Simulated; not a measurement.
# Ba_K in K4BeP2 (R-3m), charge 0

One charge state (0) of a substitutional impurity in K4BeP2 (R-3m), run in a cell of 28 host atoms with 1 K taken out and 1 Ba put in.

Calculated with an electronic-structure code; plane-wave PAW DFT, PBEsol; relaxation and single points of a defect supercell.

### 1. The starting structure

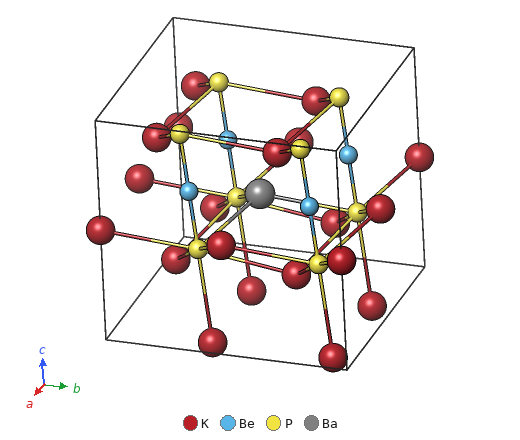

The cell as given, slightly off an axis (potassium red, beryllium blue, phosphorus yellow, barium grey). Bonds to atoms that aren't drawn are left out. Some periodic images of atoms are drawn too.

The cell holds 28 atoms: 15 K, 4 Be, 8 P and 1 Ba. Cell: a = 11.018 Å, b = 11.018 Å, c = 8.918 Å, α = 72.0°, β = 72.0°, γ = 60.0°. It derives from K4BeP2 (space group R-3m). Nearest the centre at fractional (0.189, 0.689, 0.869): Ba8 at 0.00 Å, P27 at 3.30 Å, P6 at 3.30 Å, P13 at 3.30 Å, Be26 at 3.36 Å, Be5 at 3.36 Å, Be12 at 3.36 Å, K11 at 3.77 Å.

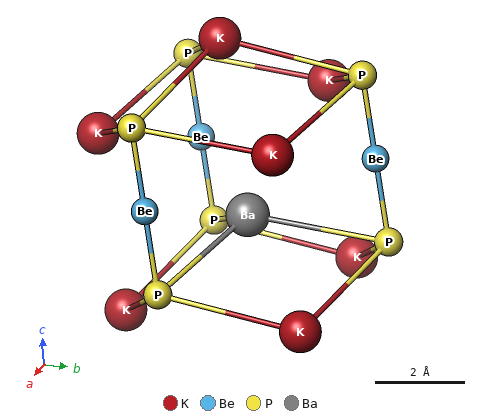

The atoms within 5 Å of the centre.

Coordinates:

```xyz
28
Lattice="-5.5088 9.5416 0.0000 -11.0177 0.0000 0.0000 -2.7544 1.5903 8.3315" Properties=species:S:1:pos:R:3 pbc="T T T"
K    -5.5088    3.1805    7.2367
K    -5.5088    3.1805    1.0948
K    -2.7544    1.5903    3.1165
K    -8.2633    4.7708    5.2150
Be    0.0000    0.0000    0.0000
P    -2.7544    1.5903    6.3431
P    -8.2633    4.7708    1.9883
Ba  -11.0177    3.1805    7.2367
K   -11.0177    3.1805    1.0948
K    -8.2633    1.5903    3.1165
K   -13.7721    4.7708    5.2150
Be   -5.5088    0.0000    0.0000
P    -8.2633    1.5903    6.3431
P   -13.7721    4.7708    1.9883
K    -8.2633    7.9513    7.2367
K    -8.2633    7.9513    1.0948
K    -5.5088    6.3611    3.1165
K   -11.0177    9.5416    5.2150
Be   -2.7544    4.7708    0.0000
P    -5.5088    6.3611    6.3431
P   -11.0177    9.5416    1.9883
K   -13.7721    7.9513    7.2367
K   -13.7721    7.9513    1.0948
K   -11.0177    6.3611    3.1165
K   -16.5265    9.5416    5.2150
Be   -8.2633    4.7708    0.0000
P   -11.0177    6.3611    6.3431
P   -16.5265    9.5416    1.9883
```

Known beforehand: the electronic dielectric constant, (4.12, 4.12, 5.00), and the static one, (7.22, 7.22, 11.02), computed on the host (DFPT, PBEsol).

The cell's shortest repeat is 8.9 Å.

The total moment is held at 1 μB.

### 2. Relaxing the atoms, PBEsol

Random displacements of about 0.03 Å break the site symmetry at the start, so that the relaxation can reach a distorted minimum if there is one. Forces are taken at the zone centre alone. The electron count is odd, so at least one spin is unpaired; this run locks the moment at 1 μB.

Input file q0_M1.relax/input.yaml:

```yaml
crystal:
  lattice:
    - [-2.75442324, 4.770801, -1.0e-08]
    - [-5.50884648, 0.0, 0.0]
    - [-2.75442324, 1.59026702, 8.33145585]
  atoms:
    - { symbol: K, position: [0.37713502, 0.37713502, 0.86859495] }
    - { symbol: K, position: [0.62286498, 0.62286498, 0.13140505] }
    - { symbol: K, position: [0.20864523, 0.20864523, 0.37406431] }
    - { symbol: K, position: [0.79135477, 0.79135477, 0.62593569] }
    - { symbol: Be, position: [0.0, 0.0, 0.0] }
    - { symbol: P, position: [0.0795503, 0.0795503, 0.76134911] }
    - { symbol: P, position: [0.9204497, 0.9204497, 0.23865089] }
  supercell: [2, 2, 1]
  defects: [{ substitution: { at: 7, symbol: Ba } }]
basis:
  ecutwfc: 420
  xc_grid: 2
hamiltonian:
  xc: pbesol
  pseudopotentials: { kind: paw, paw: { folder: soft_1 }, xc_functional: pbe }
kpoints:
  mp_grid: { grid: [1, 1, 1] }
magnetization:
  spin_polarized: true
  initial_magnetization: 1
  spin_locking: { lock_magnetization: hard }
scf:
  occupations: { method: fixed }
  max_iter: 80
output:
  forces: true
  charged_corrections: { epsilon: [4.12, 4.12, 5.0], static_epsilon: [7.22, 7.22, 11.02] }
relax:
  f_tol: 0.02
  max_steps: 80
  random_displacement: { amplitude: 0.03, seed: 8645 }
checkpoint:
  write: "../q0_M1.relax.run"
  compress: false
  write_wavefunctions: true
  write_every: 100000
```

On the command line:

```console
$ dft run input.yaml --threads 4 --pin off --max-ram 15073MiB --backend cpu --events-out ev --progress --plain --runs-dir out
```

Numbers of over 12 decimals in the logs are rounded to 6 here.

Log:

```text
[... repeated set-up lines and file paths are left out, and long positions are rounded to six places ...]
Engine: dft, aarch64-unknown-linux-gnu
Pseudopotentials: kind: paw
Pseudopotential: K, paw, valence charge 9, recommended cutoff 420 eV (normal), soft_1/K.paw
Pseudopotential: Be, paw, valence charge 2, recommended cutoff 420 eV (normal), soft_1/Be.paw
Pseudopotential: P, paw, valence charge 5, recommended cutoff 420 eV (normal), soft_1/P.paw
Pseudopotential: Ba, paw, valence charge 10, recommended cutoff 420 eV (normal), soft_1/Ba.paw
Functional definition: PBEsol
  exchange = pbesol_x
  correlation = pbesol_c
Crystal: 28 atoms, lattice volume = 875.856 Å³
Basis set: ecut = 420 eV, 17129 PW (Γ), exchange–correlation on 150×150×120 points (8 copies of the dense FFT grid, shifted against one another)
Bands: 125, of which v1, the nominal top of the filled ones, is band 97 counted from 1 (96 counted from 0)
Symmetry: 1 space group operations
k-points: 1
Non-local potential: K, projectors of the file, l = 0: 3, l = 1: 2, l = 2: 2
Non-local potential: Be, projectors of the file, l = 0: 2, l = 1: 2, l = 2: 1
Non-local potential: P, projectors of the file, l = 0: 2, l = 1: 2, l = 2: 1
Non-local potential: Ba, projectors of the file, l = 0: 3, l = 1: 2, l = 2: 2, l = 3: 2
PAW form: soft (Blöchl's): semilocal exchange-correlation on the pseudo side does not see the compensation charge
PAW frozen core: K, regenerated for the run's functional, and the local potential with it (the file was generated under x = pbe(κ = 0.804, μ = 0.219515), c = pbe(β = 0.066725))
PAW frozen core: Be, regenerated for the run's functional, and the local potential with it (the file was generated under x = pbe(κ = 0.804, μ = 0.219515), c = pbe(β = 0.066725))
PAW frozen core: P, regenerated for the run's functional, and the local potential with it (the file was generated under x = pbe(κ = 0.804, μ = 0.219515), c = pbe(β = 0.066725))
PAW frozen core: Ba, regenerated for the run's functional, and the local potential with it (the file was generated under x = pbe(κ = 0.804, μ = 0.219515), c = pbe(β = 0.066725))
PAW one-centre angular grid: K, 110 points (default); XC on 64 Gauss nodes
PAW one-centre angular grid: Be, 110 points (default); XC on 64 Gauss nodes
PAW one-centre angular grid: P, 110 points (default); XC on 64 Gauss nodes
PAW one-centre angular grid: Ba, 194 points (default); XC on 64 Gauss nodes
Initial density: superposition of atomic densities (chi_scale 0.1, normalization cell, long waves kept (reshape's long-wave potential 0.02 eV rms))
Starting moments: Σ|m| = 1 μB on 28 of 28 sites
Initial wavefunctions: pseudopotential atomic-orbital guess
Functional: x = pbesol(κ = 0.804, μ = 0.123457), c = pbesol(β = 0.046)
SCF iter   1: F=—  HF=-34897.484179 eV  |F-HF|=—  |Δ(HF+E_count)|=         —  Δρ=1.14e-2 (↑1.03e-2 ↓1.14e-2)  dr2=1.13e1  dr2_m=9.76e-3  M=1.000 μB ∫|m|=1.002 μB  β_m=0.30  ethr=3.10e-3  ⟨swp⟩=8.0  Hψ=970  notcnv=0  defer=52
preconditioner: auto → Resta (q_TF=auto, 2.120 Å⁻¹)  ε∞=2.5  [insulator: Δε(μ)=0.680 eV  Ē_g=13.087 eV  n_scr=136 (ndim 8)  ℏωp=15.9 eV  f_vac=0.000  ε∞_Penn≈2.5]
spin=Collinear: Resta preconditioning applied to the charge; magnetization (m = ρ↑ − ρ↓) channel mixes plain (no charge-response kernel on spin).
SCF iter   2: F=—  HF=-34895.418982 eV  |F-HF|=—  |Δ(HF+E_count)|=    2.07e0  Δρ=7.65e-3 (↑6.78e-3 ↓7.65e-3)  dr2=3.99e0  dr2_m=5.33e-3  M=1.000 μB ∫|m|=1.009 μB  β_m=0.51  ethr=3.10e-3  ⟨swp⟩=3.0  Hψ=321  notcnv=0  defer=52
SCF iter   3: F=—  HF=-34894.531999 eV  |F-HF|=—  |Δ(HF+E_count)|=   8.87e-1  Δρ=2.53e-3 (↑2.36e-3 ↓2.53e-3)  dr2=3.10e-1  dr2_m=6.44e-4  M=1.000 μB ∫|m|=1.055 μB  β_m=0.63  ethr=2.07e-3  ⟨swp⟩=3.0  Hψ=282  notcnv=0  defer=52
SCF iter   4: F=—  HF=-34894.549884 eV  |F-HF|=—  |Δ(HF+E_count)|=   1.79e-2  Δρ=7.25e-4 (↑6.58e-4 ↓7.25e-4)  dr2=5.50e-2  dr2_m=6.65e-5  M=1.000 μB ∫|m|=1.092 μB  β_m=0.64  ethr=1.61e-4  ⟨swp⟩=3.0  Hψ=328  notcnv=0  defer=53
SCF iter   5: F=—  HF=-34894.557523 eV  |F-HF|=—  |Δ(HF+E_count)|=   7.64e-3  Δρ=2.65e-4 (↑2.65e-4 ↓2.32e-4)  dr2=5.49e-3  dr2_m=2.66e-5  M=1.000 μB ∫|m|=1.110 μB  β_m=0.77  ethr=2.85e-5  ⟨swp⟩=3.5  Hψ=272  notcnv=0  defer=53
SCF iter   6: F=—  HF=-34894.561063 eV  |F-HF|=—  |Δ(HF+E_count)|=   3.54e-3  Δρ=1.04e-4 (↑1.04e-4 ↓1.04e-4)  dr2=1.33e-3  dr2_m=1.71e-6  M=1.000 μB ∫|m|=1.114 μB  β_m=0.77  ethr=2.85e-6  ⟨swp⟩=5.0  Hψ=473  notcnv=0  defer=53
SCF iter   7: F=—  HF=-34894.561365 eV  |F-HF|=—  |Δ(HF+E_count)|=   3.02e-4  Δρ=4.28e-5 (↑4.28e-5 ↓3.51e-5)  dr2=1.94e-4  dr2_m=7.48e-7  M=1.000 μB ∫|m|=1.116 μB  β_m=0.82  ethr=6.89e-7  ⟨swp⟩=2.0  Hψ=263  notcnv=0  defer=53
SCF iter   8: F=—  HF=-34894.561430 eV  |F-HF|=—  |Δ(HF+E_count)|=   6.55e-5  Δρ=1.54e-5 (↑1.54e-5 ↓1.34e-5)  dr2=2.24e-5  dr2_m=5.18e-8  M=1.000 μB ∫|m|=1.116 μB  β_m=0.90  ethr=1.00e-7  ⟨swp⟩=2.5  Hψ=277  notcnv=0  defer=53
SCF iter   9: F=-34894.561439 eV  HF=-34894.561443 eV  |F-HF|=3.63e-6  |Δ(HF+E_count)|=   1.23e-5  Δρ=7.42e-6 (↑7.42e-6 ↓7.21e-6)  dr2=5.78e-6  dr2_m=3.77e-9  M=1.000 μB ∫|m|=1.115 μB  ethr=5.18e-9  ⟨swp⟩=5.5  Hψ=702  notcnv=0
SCF 1 converged in 9 iterations: F = -34894.561439 eV  dr2 = 5.78e-6
  greatest PAW one-centre occupation: 0.987 electrons in one spin orbital (limit 2), on the K atom at site 15 (counted from 0), in its partial waves of l = 0
relax step   1: F+E_penalty+E_count = -34894.56143896 eV  Δ(F+E_penalty+E_count) = +0.000e0 eV  max|allowed force component| = 9.012e-1 eV/Å  Δτ_max = 0.0000 Å  (9 SCF iters, dr2 threshold 1.00e-5 eV, accepted)
[... the SCF cycles and remarks between the steps are left out from here to the last step ...]
relax step   2: F+E_penalty+E_count = -34894.79453032 eV  Δ(F+E_penalty+E_count) = -2.331e-1 eV  max|allowed force component| = 4.150e-1 eV/Å  Δτ_max = 0.1615 Å  (6 SCF iters, dr2 threshold 5.08e-5 eV, accepted)
relax step   3: F+E_penalty+E_count = -34894.87053352 eV  Δ(F+E_penalty+E_count) = -7.600e-2 eV  max|allowed force component| = 9.506e-2 eV/Å  Δτ_max = 0.1124 Å  (6 SCF iters, dr2 threshold 1.08e-5 eV, accepted)
relax step   4: F+E_penalty+E_count = -34894.88179069 eV  Δ(F+E_penalty+E_count) = -1.126e-2 eV  max|allowed force component| = 4.728e-2 eV/Å  Δτ_max = 0.0567 Å  (7 SCF iters, dr2 threshold 5.65e-7 eV, accepted)
relax step   5: F+E_penalty+E_count = -34894.88548064 eV  Δ(F+E_penalty+E_count) = -3.690e-3 eV  max|allowed force component| = 1.886e-2 eV/Å  Δτ_max = 0.0426 Å  (7 SCF iters, accepted)
SCF iter   1: F=—  HF=-34894.887257 eV  |F-HF|=—  |Δ(HF+E_count)|=         —  Δρ=2.89e-4 (↑2.65e-4 ↓2.89e-4)  dr2=3.65e-3  dr2_m=6.57e-6  M=1.000 μB ∫|m|=1.119 μB  β_m=0.30  ethr=2.15e-5  ⟨swp⟩=7.0  Hψ=578  notcnv=0  defer=53
SCF iter   2: F=—  HF=-34894.886698 eV  |F-HF|=—  |Δ(HF+E_count)|=   5.59e-4  Δρ=1.96e-4 (↑1.81e-4 ↓1.96e-4)  dr2=1.41e-3  dr2_m=3.82e-6  M=1.000 μB ∫|m|=1.119 μB  β_m=0.54  ethr=1.89e-6  ⟨swp⟩=2.0  Hψ=312  notcnv=0  defer=53
SCF iter   3: F=—  HF=-34894.886457 eV  |F-HF|=—  |Δ(HF+E_count)|=   2.41e-4  Δρ=4.54e-5 (↑4.48e-5 ↓4.54e-5)  dr2=7.56e-5  dr2_m=4.94e-7  M=1.000 μB ∫|m|=1.119 μB  β_m=0.60  ethr=7.32e-7  ⟨swp⟩=2.0  Hψ=371  notcnv=0  defer=53
SCF iter   4: F=—  HF=-34894.887019 eV  |F-HF|=—  |Δ(HF+E_count)|=   5.62e-4  Δρ=1.26e-5 (↑1.26e-5 ↓1.14e-5)  dr2=7.54e-6  dr2_m=9.76e-8  M=1.000 μB ∫|m|=1.119 μB  β_m=0.72  ethr=3.92e-8  ⟨swp⟩=2.0  Hψ=271  notcnv=0  defer=53
SCF iter   5: F=—  HF=-34894.887022 eV  |F-HF|=—  |Δ(HF+E_count)|=   3.15e-6  Δρ=3.91e-6 (↑3.91e-6 ↓2.95e-6)  dr2=1.16e-6  dr2_m=1.11e-8  M=1.000 μB ∫|m|=1.119 μB  β_m=0.81  ethr=3.91e-9  ⟨swp⟩=2.5  Hψ=282  notcnv=0  defer=53
SCF iter   6: F=—  HF=-34894.887023 eV  |F-HF|=—  |Δ(HF+E_count)|=   3.87e-7  Δρ=1.68e-6 (↑1.68e-6 ↓1.52e-6)  dr2=3.09e-7  dr2_m=9.40e-10  M=1.000 μB ∫|m|=1.119 μB  β_m=0.82  ethr=6.01e-10  ⟨swp⟩=2.0  Hψ=369  notcnv=0  defer=53
SCF iter   7: F=-34894.887023 eV  HF=-34894.887023 eV  |F-HF|=1.48e-8  |Δ(HF+E_count)|=   3.22e-8  Δρ=6.34e-7 (↑6.34e-7 ↓6.18e-7)  dr2=3.79e-8  dr2_m=4.26e-11  M=1.000 μB ∫|m|=1.119 μB  ethr=5.18e-11  ⟨swp⟩=5.0  Hψ=713  notcnv=0
SCF 6 converged in 7 iterations: F = -34894.887023 eV  dr2 = 3.79e-8
relax step   6: F+E_penalty+E_count = -34894.88702265 eV  Δ(F+E_penalty+E_count) = -1.542e-3 eV  max|allowed force component| = 1.833e-2 eV/Å  Δτ_max = 0.0336 Å  (7 SCF iters, accepted)
NSCF: frozen V_eff on 1 k-points
the band table was solved once a step of the walk had ended and its energy, with any forces and stress, was formed, with the checks that follow a solve (1511 applications of the Hamiltonian). They found nothing against the state; [...]
SCF converged after 7 iterations
Stability checked in part: among states of this total moment the steps that led to this state did not find it unstable. No probe was made; neither looks for a lower state of another moment (fixed_total_moment; see scf.lower_state_search)
Magnetization: 1.0000 μB (97.0000 up, 96.0000 down)
Absolute magnetization: 1.1220 μB (∫|ρ↑−ρ↓|, with the PAW one-centre terms)
Spin contamination: 0.0031 ħ² per cell (⟨S²⟩ above its minimum at these occupations)
Per-site moments (μB) at R_I (Å): [(0.012083, 1.357919), (0.00975461, 1.322679), (0.0073064, 1.324621), [... 25 left out ...]
Free energy (F): -34894.887023 eV
Harris-Foulkes:  -34894.887023 eV  (|F-HF|=1.48e-8)
Internal energy: -34894.887023 eV  (E = F + TS)
E sigma→0 (E₀):  -34894.887023 eV
Fermi energy:    4.633779 (↑ 4.633779, ↓ 3.719512) eV
--- Per-component energies (eV) ---
  E_band       = -1734.449943
  E_kinetic    = 4595.684278
  E_local      = -10260.771125  (includes V_loc(G=0)·N_el)
  E_nonlocal   = 580.781947
  E_hartree    = 3531.041065
  E_xc         = -2852.588224
  E_vxc        = -3151.639581  (∫ρ·V_xc dr)
  E_paw        = -21114.998105  (= ΣΔE_a)
  E_vpaw       = -560.587286  (= ΣTr[D̂ρ^β])
  E_aug_tail   = -0.000072  (compensation charges beyond the density's cutoff)
  E_ewald      = -9376.213398
  E_core_change = 2.176611  (= ΣΔE_core)
  E_smearing   = -0.000000  (= −TS)
  E_closure    = 0.000000  (closes the sum)
  Σ components = -34894.887023   (vs F -34894.887023, Δ=0.00e0)
--- Forces (eV/Å), atoms counted from 1 ---
  atom   1  K     -0.00107247     0.00161005    -0.00471983
  atom   2  K     -0.00357698     0.00407579    -0.00261755
  atom   3  K     -0.00254027     0.00039622    -0.00211143
  atom   4  K     -0.00344044     0.00326611    -0.00423323
  atom   5  Be    -0.00152564    -0.00554635     0.01233352
  atom   6  P      0.00817768    -0.00212643    -0.00763137
  atom   7  P     -0.00362005     0.00367396     0.00390962
  atom   8  Ba     0.00520762     0.00192085     0.00063581
  atom   9  K     -0.00066853     0.00262563     0.00130957
  atom  10  K      0.00306536    -0.00170975    -0.00312622
  atom  11  K      0.00133147     0.00136587    -0.00266447
  atom  12  Be     0.00046091    -0.00468177     0.01833157
  atom  13  P     -0.00743420     0.00373227    -0.00550904
  atom  14  P     -0.00137442     0.00162193     0.00349097
  atom  15  K     -0.00075860    -0.00152497     0.00498636
  atom  16  K      0.00322663    -0.00215418    -0.00233201
  atom  17  K      0.00302675    -0.00299652     0.00218352
  atom  18  K      0.00340218    -0.00196442    -0.00095279
  atom  19  Be     0.00164884    -0.00228635     0.00324903
  atom  20  P      0.00206351    -0.00055702    -0.00019327
  atom  21  P     -0.00222155     0.00198195     0.00221679
  atom  22  K      0.00002515     0.00100662    -0.00376515
  atom  23  K     -0.00154787     0.00004727    -0.00210100
  atom  24  K     -0.00049711     0.00194864    -0.00159738
  atom  25  K     -0.00388048     0.00077950    -0.00435011
  atom  26  Be     0.00378635    -0.00267972     0.00489158
  atom  27  P      0.00247649    -0.00429705    -0.00873359
  atom  28  P     -0.00373450     0.00246703    -0.00092978
  max |Σ_I F_I| component: 2.98e-5 eV/Å
--- Band table (eV) ---
  k-point 0 ↑: bands = ["-26.6261", "-26.4871", "-26.4777", "-26.4771", [... 117 left out ...] "8.2212", "8.3366", "8.3633", "8.4855"]
  k-point 0 ↓: bands = ["-26.6215", "-26.4796", "-26.4717", "-26.4709", [... 117 left out ...] "8.3027", "8.4273", "8.4716", "8.5664"]
--- Relaxed structure (6 steps of the walk, 6 accepted, 0 SCFs on fresh bases) ---
  F+E_penalty+E_count = -34894.88702265 eV   max|allowed force component| = 1.833e-2 eV/Å
  atoms:
    - { symbol: K, position: [0.194434, 0.192370, 0.864215] }
    - { symbol: K, position: [0.306212, 0.301547, 0.135523] }
    - { symbol: K, position: [0.108160, 0.097016, 0.370919] }
    - { symbol: K, position: [0.402959, 0.394642, 0.618432] }
    - { symbol: Be, position: [-0.000372, 0.004318, -0.006249] }
    - { symbol: P, position: [0.058676, 0.032750, 0.755865] }
    - { symbol: P, position: [0.446059, 0.456200, 0.229400] }
    - { symbol: Ba, position: [0.191156, 0.692011, 0.888288] }
    - { symbol: K, position: [0.308409, 0.809313, 0.142157] }
    - { symbol: K, position: [0.098270, 0.599026, 0.384694] }
    - { symbol: K, position: [0.405083, 0.906020, 0.616433] }
    - { symbol: Be, position: [-0.001171, 0.499398, 0.008956] }
    - { symbol: P, position: [0.054207, 0.554837, 0.771961] }
    - { symbol: P, position: [0.454445, 0.955304, 0.229980] }
    - { symbol: K, position: [0.690815, 0.191339, 0.869835] }
    - { symbol: K, position: [0.802515, 0.303362, 0.160207] }
    - { symbol: K, position: [0.600875, 0.101534, 0.364677] }
    - { symbol: K, position: [0.892695, 0.393525, 0.633154] }
    - { symbol: Be, position: [0.501625, 0.002339, -0.008579] }
    - { symbol: P, position: [0.549608, 0.050263, 0.753490] }
    - { symbol: P, position: [0.952608, 0.453469, 0.245969] }
    - { symbol: K, position: [0.691611, 0.695275, 0.864097] }
    - { symbol: K, position: [0.800803, 0.807080, 0.135435] }
    - { symbol: K, position: [0.596136, 0.609076, 0.371018] }
    - { symbol: K, position: [0.894018, 0.903666, 0.618314] }
    - { symbol: Be, position: [0.503630, 0.500228, -0.005977] }
    - { symbol: P, position: [0.531927, 0.559273, 0.756109] }
    - { symbol: P, position: [0.955407, 0.946966, 0.229194] }
```

Run time: 23 s. Hardware: 4 threads of Arm Neoverse V2, shared host; peak memory 1.1 GiB; 89 s of CPU time.

[end of part 1 of 2]

[Logs are printed without paths, hosts, clocks, repeated set-up lines and the standing remarks that a program may print on its own settings, such as how far it seeks lower states.]

[Hosts, paths, dates, database ids (printed as entryN), source tags and the programs' standing remarks are cut or masked in the printed files.]

[A defect's name tells the site on which it was built; relaxed atoms can leave that site.]

[For some hosts the program warned that the k-mesh of the response run may be too coarse for force constants and the static dielectric constant; such warnings are not shown here.]
